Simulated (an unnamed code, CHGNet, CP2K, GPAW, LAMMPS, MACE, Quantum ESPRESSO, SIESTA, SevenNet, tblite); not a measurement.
# Quantum ESPRESSO on liquid 67SiO2-18Na2O-15SrO (mol %) at 3000 K (111 atoms): settings compared

How far do other settings of Quantum ESPRESSO move the forces in liquid 67SiO2-18Na2O-15SrO (mol %) at 3000 K (111 atoms)? One run of the same program serves as the yardstick.

Calculated with Quantum ESPRESSO 7.5; the method is named at each step.

### 1. The starting structure

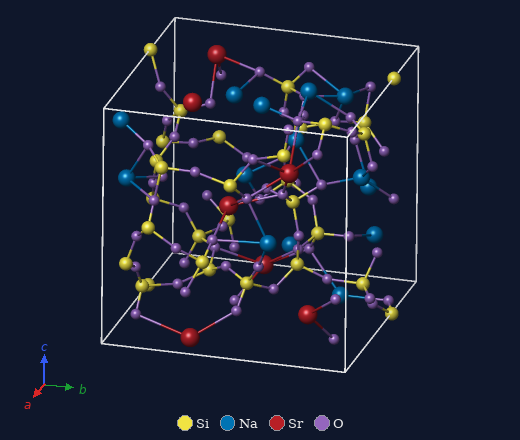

Start, viewed slightly off an axis; silicon yellow, sodium blue, strontium red, oxygen purple. Bonds to atoms that aren't drawn are left out. Some periodic images of atoms are drawn too.

The cell holds 111 atoms: 26 Si, 14 Na, 6 Sr and 65 O. Cell: a = 12.399 Å, b = 12.399 Å, c = 12.399 Å, α = 90.0°, β = 90.0°, γ = 90.0°. 111 atoms (26 Si, 14 Na, 6 Sr, 65 O) placed at random at 2.73 g/cm³, melted at 4000 K for 10 ps at fixed volume with the Morse and Coulomb pair potential with partial charges (Pedone, Malavasi, Menziani, Cormack and Segre, J. Phys. Chem. B 110, 11780 (2006)). Snapshot at the end of a hold of 10 ps at 3000 K and zero pressure.

The yardstick, on the same geometry:

| Quantity | Value |
| --- | --- |
| method | Kohn-Sham DFT, PBE, SSSP efficiency 1.3.0 pseudopotentials, plane waves (Quantum ESPRESSO 7.5); sssp-pbe-1.3.0-efficiency, cutoffs 60/480 Ry, Γ point |
| r.m.s. force component | 3.492 eV/Å |
| longest force | 17.44 eV/Å |
| pressure | 4.68 GPa |
| time | 7.2 min on 4 MPI ranks of Arm Neoverse V1, shared host |
| CPU time | 29 min |

### 2. PBE, gbrv-1.5, 40/200 Ry

Method: Kohn-Sham DFT, PBE, GBRV 1.5 ultrasoft pseudopotentials, plane waves.

File pw.in:

```
&control
  calculation = 'scf'
  pseudo_dir = './pseudo'
  outdir = './tmp'
  disk_io = 'none'
  tprnfor = .true.
  tstress = .true.
/
&system
  ibrav = 0
  nat = 111
  ntyp = 4
  ecutwfc = 40
  ecutrho = 200
  nosym = .true.
  occupations = 'smearing'
  smearing = 'fd'
  degauss = 0.003675
/
&electrons
  conv_thr = 5.5e-07
  electron_maxstep = 100
  mixing_beta = 0.4
  mixing_mode = 'plain'
  diagonalization = 'david'
/
ATOMIC_SPECIES
Si 28.085 Si.upf
Na 22.990 Na.upf
Sr 87.620 Sr.upf
O 15.999 O.upf
CELL_PARAMETERS angstrom
12.39939 0.00000 0.00000
0.00000 12.39939 0.00000
0.00000 0.00000 12.39939
ATOMIC_POSITIONS crystal
Si 0.68107 0.50186 0.19525
Si 0.22665 0.53161 0.85794
Si 0.14207 0.51019 0.42458
Si 0.73374 0.08766 0.15318
Si 0.51989 0.07973 0.60067
Si 0.51268 0.92966 0.17958
Si 0.94542 0.22356 0.75495
Si 0.69349 0.82017 0.91382
Si 0.15019 0.56345 0.65748
Si 0.18351 0.00762 0.54495
Si 0.94319 0.72398 0.86570
Si 0.91737 0.49761 0.70004
Si 0.91906 0.07350 0.31759
Si 0.26922 0.67254 0.26878
Si 0.06106 0.79918 0.67472
Si 0.51685 0.66095 0.23208
Si 0.94755 0.39566 0.37464
Si 0.05535 0.24365 0.19166
Si 0.50090 0.92526 0.81261
Si 0.33132 0.20320 0.22289
Si 0.35090 0.00252 0.99938
Si 0.51197 0.63904 0.49232
Si 0.32656 0.12104 0.74461
Si 0.54095 0.30732 0.17461
Si 0.00111 0.18710 0.51558
Si 0.36661 0.02249 0.37518
Na 0.80415 0.04007 0.63369
Na 0.25915 0.76462 0.01369
Na 0.79058 0.01173 0.87105
Na 0.37948 0.88034 0.57436
Na 0.04335 0.81374 0.39654
Na 0.42627 0.36971 0.88107
Na 0.20443 0.76050 0.83790
Na 0.81987 0.62770 0.43299
Na 0.27759 0.37255 0.48418
Na 0.41980 0.62151 0.71844
Na 0.08084 0.85100 0.21195
Na 0.66437 0.55157 0.95102
Na 0.49742 0.69556 0.96484
Na 0.07415 0.50368 0.12341
Sr 0.33132 0.47056 0.13524
Sr 0.66110 0.41828 0.50671
Sr 0.83661 0.31627 0.00141
Sr 0.19486 0.23010 0.94679
Sr 0.71706 0.68121 0.69764
Sr 0.87014 0.80761 0.17175
O 0.21856 0.41834 0.36242
O 0.79892 0.08199 0.05781
O 0.61458 0.90734 0.86163
O 0.24715 0.04350 0.66256
O 0.13629 0.70024 0.69714
O 0.32420 0.62824 0.86804
O 0.24743 0.95890 0.00960
O 0.92796 0.35653 0.74573
O 0.84895 0.40741 0.43235
O 0.20835 0.51051 0.74084
[... 51 atom lines left out ...]
O 0.42800 0.84839 0.84460
O 0.26803 0.98271 0.45298
O 0.11252 0.11309 0.52335
O 0.46889 0.05305 0.48498
K_POINTS gamma
```

Launch:

```bash
OMP_NUM_THREADS=1 mpirun -np 4 pw.x -in pw.in > output.txt
```

Output:

```text
Program PWSCF
     gamma-point specific algorithms are used
     one sub-group per band group will be used
     scalapack distributed-memory algorithm (size of sub-group:  2*  2 procs)
     Parallelization info
     sticks:   dense  smooth     PW     G-vecs:    dense   smooth      PW
     Min        2180    1748    435               153636   109999   13737
     Max        2183    1756    438               153643   110000   13742
     Sum        8725    7009   1749               614557   439999   54963
     bravais-lattice index     =            0
     lattice parameter (alat)  =      23.4315  a.u.
     unit-cell volume          =   12864.6377 (a.u.)^3
     number of atoms/cell      =          111
     number of atomic types    =            4
     number of electrons       =       680.00
     number of Kohn-Sham states=          408
     kinetic-energy cutoff     =      40.0000  Ry
     charge density cutoff     =     200.0000  Ry
     scf convergence threshold =      5.5E-07
     mixing beta               =       0.4000
     number of iterations used =            8  plain     mixing
     Exchange-correlation= SLA  PW   PBE  PBE
                           (   1   4   3   4   0   0   0)
     crystal axes: (cart. coord. in units of alat)
               a(1) = (   1.000000   0.000000   0.000000 )
               a(2) = (   0.000000   1.000000   0.000000 )
               a(3) = (   0.000000   0.000000   1.000000 )
     reciprocal axes: (cart. coord. in units 2 pi/alat)
               b(1) = (  1.000000  0.000000  0.000000 )
               b(2) = (  0.000000  1.000000  0.000000 )
               b(3) = (  0.000000  0.000000  1.000000 )
     PseudoPot. # 1 for Si:
     Pseudo is Ultrasoft + core correction, Zval =  4.0
     PseudoPot. # 2 for Na:
     Pseudo is Ultrasoft, Zval =  9.0
     PseudoPot. # 3 for Sr:
     Pseudo is Ultrasoft + core correction, Zval = 10.0
     PseudoPot. # 4 for O :
     Pseudo is Ultrasoft + core correction, Zval =  6.0
     atomic species   valence    mass     pseudopotential
     Si                4.00    28.08500     Si( 1.00)
     Na                9.00    22.99000     Na( 1.00)
     Sr               10.00    87.62000     Sr( 1.00)
     O                 6.00    15.99900     O ( 1.00)
     No symmetry found
   Cartesian axes
     number of k points=     1  Fermi-Dirac smearing, width (Ry)=  0.0037
                       cart. coord. in units 2pi/alat
        k(    1) = (   0.0000000   0.0000000   0.0000000), wk =   2.0000000
     Dense  grid:   307279 G-vectors     FFT dimensions: ( 108, 108, 108)
     Smooth grid:   220000 G-vectors     FFT dimensions: (  96,  96,  96)
     Check: negative core charge=   -0.000002
     Initial potential from superposition of free atoms
     starting charge     679.6925, renormalised to     680.0000
     negative rho (up, down):  3.826E-01 0.000E+00
     Starting wfcs are  512 randomized atomic wfcs
     Self-consistent Calculation
     iteration #  1     ecut=    40.00 Ry     beta= 0.40
     negative rho (up, down):  3.853E-01 0.000E+00
     total energy              =   -4104.24226969 Ry
     estimated scf accuracy    <      35.80624898 Ry
     iteration #  2     ecut=    40.00 Ry     beta= 0.40
     negative rho (up, down):  3.894E-01 0.000E+00
     total energy              =   -4112.10738176 Ry
     estimated scf accuracy    <       2.10005390 Ry
     iteration #  3     ecut=    40.00 Ry     beta= 0.40
     negative rho (up, down):  3.929E-01 0.000E+00
     total energy              =   -4112.22840692 Ry
     estimated scf accuracy    <       0.57273823 Ry
     iteration #  4     ecut=    40.00 Ry     beta= 0.40
     negative rho (up, down):  3.963E-01 0.000E+00
     total energy              =   -4112.25806908 Ry
     estimated scf accuracy    <       0.18603981 Ry
     iteration #  5     ecut=    40.00 Ry     beta= 0.40
     negative rho (up, down):  3.969E-01 0.000E+00
     total energy              =   -4112.28206932 Ry
     estimated scf accuracy    <       0.03524247 Ry
     iteration #  6     ecut=    40.00 Ry     beta= 0.40
[...]
total energy              =   -4112.28421577 Ry
     estimated scf accuracy    <       0.00582166 Ry
[...]
total energy              =   -4112.28591475 Ry
[...]
total energy              =   -4112.28610313 Ry
[...]
total energy              =   -4112.28618649 Ry
[...]
iteration # 10     ecut=    40.00 Ry     beta= 0.40
[...]
total energy              =   -4112.28620689 Ry
     estimated scf accuracy    <       0.00002770 Ry
     iteration # 11     ecut=    40.00 Ry     beta= 0.40
[...]
total energy              =   -4112.28621267 Ry
     estimated scf accuracy    <       0.00000123 Ry
     iteration # 12     ecut=    40.00 Ry     beta= 0.40
     negative rho (up, down):  3.965E-01 0.000E+00
     End of self-consistent calculation
          k = 0.0000 0.0000 0.0000 ( 27482 PWs)   bands (ev):
   -50.1580 -49.4718 -49.1765 -48.6229 -48.5482 -48.5355 -48.5045 -48.3670
   -48.2385 -48.1560 -47.9856 -46.8599 -46.8570 -46.7303 -33.7210 -32.6809
   -31.4083 -31.2619 -30.7712 -30.3021 -22.2113 -22.1483 -21.9800 -21.5608
   -21.3931 -21.3017 -21.1634 -21.0878 -21.0039 -20.6607 -20.5760 -20.5394
   -20.5276 -20.5059 -20.5019 -20.4573 -20.4475 -20.4459 -20.4108 -20.3843
   -20.3806 -20.3643 -20.2572 -20.2328 -20.2198 -20.1878 -20.1684 -20.1627
[...]
8.5894   8.6750   8.7259   8.7749   8.8264   8.8761   8.9360   8.9759
     8.9838   9.0432   9.0944   9.2248   9.2707   9.2981   9.3238   9.3768
     9.3828   9.4557   9.4860   9.5001   9.5656   9.5859   9.6217   9.6834
     the Fermi energy is     3.9680 ev
!    total energy              =   -4112.28621306 Ry
     estimated scf accuracy    <       0.00000032 Ry
     smearing contrib. (-TS)   =      -0.00125911 Ry
     internal energy E=F+TS    =   -4112.28495395 Ry
     The total energy is F=E-TS. E is the sum of the following terms:
     one-electron contribution =   -3279.23528339 Ry
     hartree contribution      =    1926.69390233 Ry
     xc contribution           =    -908.84833505 Ry
     ewald contribution        =   -1850.89523784 Ry
     convergence has been achieved in  12 iterations
     negative rho (up, down):  3.965E-01 0.000E+00
     Forces acting on atoms (cartesian axes, Ry/au):
     atom    1 type  1   force =    -0.05749661    0.07135019    0.03477487
     atom    2 type  1   force =     0.01604232    0.12770016    0.36724063
     atom    3 type  1   force =    -0.02721454   -0.00687953   -0.49134108
     atom    4 type  1   force =    -0.37969356    0.02769187    0.12956994
     atom    5 type  1   force =     0.01635776   -0.08578933   -0.02042557
     atom    6 type  1   force =     0.15337920   -0.07673389    0.15275620
[...]
atom  109 type  4   force =     0.04049598   -0.05665028   -0.08132071
     atom  110 type  4   force =    -0.01455465    0.02212987   -0.04174171
     atom  111 type  4   force =    -0.12189214   -0.05299662   -0.12728552
     Total force =     2.454521     Total SCF correction =     0.001246
     Computing stress (Cartesian axis) and pressure
     negative rho (up, down):  3.965E-01 0.000E+00
          total   stress  (Ry/bohr**3)                   (kbar)     P=       46.69
   0.00046473   0.00010276   0.00002776           68.36       15.12        4.08
   0.00010276   0.00006213  -0.00005451           15.12        9.14       -8.02
   0.00002776  -0.00005451   0.00042541            4.08       -8.02       62.58
     Message from routine punch:
     Nothing written, as per user request (disk_io='none')
```

Wall time 3.6 min (4 MPI ranks of Arm Neoverse V1, shared host); peak memory 2.8 GiB; 14 min of CPU time.

Banners, paths, timers and routine set-up lines are dropped from the logs unmarked, and long logs keep their key lines alone; longer cuts are marked.

Compared with the plane-wave run:

```yaml
r_m_s_force_component: 3.458 eV/Å
r_m_s_difference_of_force_components: 47.32 meV/Å
longest_difference_of_force_vectors: 193.2 meV/Å
force_difference_over_r_m_s_force: 1.355 %
slope_of_forces_against_the_reference_s: 0.9903
correlation_of_force_components: 1
pressure: 4.669 GPa
pressure_difference: -0.011 GPa
```

Length of the force difference by element (eV/Å):

| element | atoms | mean | most |
| --- | --- | --- | --- |
| Na | 14 | 0.0091 | 0.040 |
| O | 65 | 0.068 | 0.19 |
| Si | 26 | 0.093 | 0.18 |
| Sr | 6 | 0.010 | 0.021 |

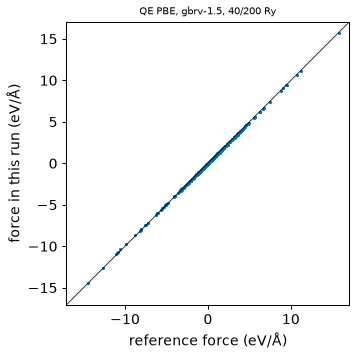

Force components against those of the reference; the line marks equality.

A closer look about O102, which bears the longest force: 10 atoms, nearest first, numbered in the order of the input, with positions taken from that point.

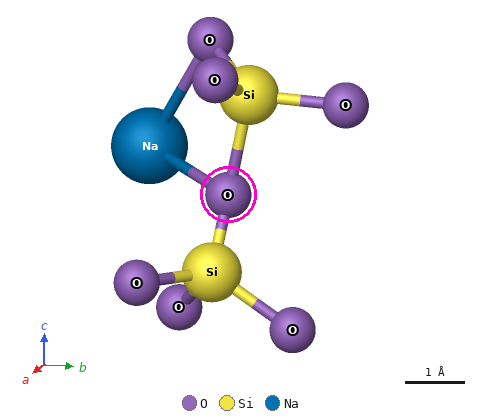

The atoms of the table, within 2.8 Å (arrows a, b, c point along x, y, z); some may hide others; the central atom is ringed.

| atom | x | y | z | distance (Å) | bonds | Fx | Fy | Fz (eV/Å) |
| --- | --- | --- | --- | --- | --- | --- | --- | --- |
| O102 | 0.00 | 0.00 | 0.00 | 0.00 | 3 | -7.21 | 1.25 | 15.67 |
| Si25 | 0.68 | -0.09 | -1.19 | 1.38 | 4 | 6.65 | 0.94 | -14.37 |
| Si7 | -0.01 | 0.36 | 1.78 | 1.81 | 4 | -2.46 | -1.45 | -1.84 |
| O80 | -0.33 | -0.97 | -2.13 | 2.36 | 2 | -1.88 | -2.32 | -0.64 |
| O110 | 2.07 | -1.01 | -1.09 | 2.55 | 2 | -0.37 | 0.57 | -1.07 |
| O69 | 0.67 | 1.34 | -2.10 | 2.58 | 2 | 4.19 | -4.00 | 3.96 |
| Na27 | -1.76 | -1.91 | 0.27 | 2.61 | 3 | -0.33 | 1.07 | -0.27 |
| O54 | -0.22 | 2.01 | 1.66 | 2.62 | 2 | -1.80 | 3.83 | -0.19 |
| O95 | -1.21 | -0.67 | 2.36 | 2.74 | 3 | 1.59 | 3.50 | -1.74 |
| O78 | 1.38 | 0.18 | 2.37 | 2.75 | 2 | 2.26 | -0.57 | 1.94 |

Forces lie 1.4 % from the reference's, at 0.50 times its CPU time.

### 3. Summary of results

```
force difference from the reference : QE PBE, gbrv-1.5, 40/200 Ry, 1.4 %
its CPU time                        : 14 min
```

What this shows: PBE on plane waves or a grid with other potentials, cutoffs or grids differs from the reference by 1.4 % (QE PBE, gbrv-1.5, 40/200 Ry) of the r.m.s. force; this holds the reference's own error, so differences of a few per cent don't tell which side is nearer the exact PBE result. One electronic-structure run takes under half the reference's CPU time: QE PBE, gbrv-1.5, 40/200 Ry, at 1.4 % in 14 min against 29 min. The reference's pressure holds the uncorrected Pulay stress of its 60 Ry basis, so small pressure differences, and their order, may be the reference's own error. The frame stands for 3000 K, but pressures are static and levels are smeared at 580 K, under the temperature of the frame, which matters where levels are partly filled. The network of bonds at the start is that of the classical potential that made the cell, and needn't be the one that DFT or experiment would give. The reference's stress is far from hydrostatic: its diagonal is 6.9, 0.9, 6.3 GPa, compression counted positive. The electronic-structure runs sample only Γ, in a cell whose shortest periodic width is 12 Å.

[Also dropped from logs without a mark: logging warnings of Python, and SIESTA's first energy breakdown and zero terms.]

[Logs are printed without paths, hosts, clocks, repeated set-up lines and the standing remarks that a program may print on its own settings, such as how far it seeks lower states.]

[Hosts, paths, dates, database ids (printed as entryN), source tags and the programs' standing remarks are cut or masked in the printed files.]
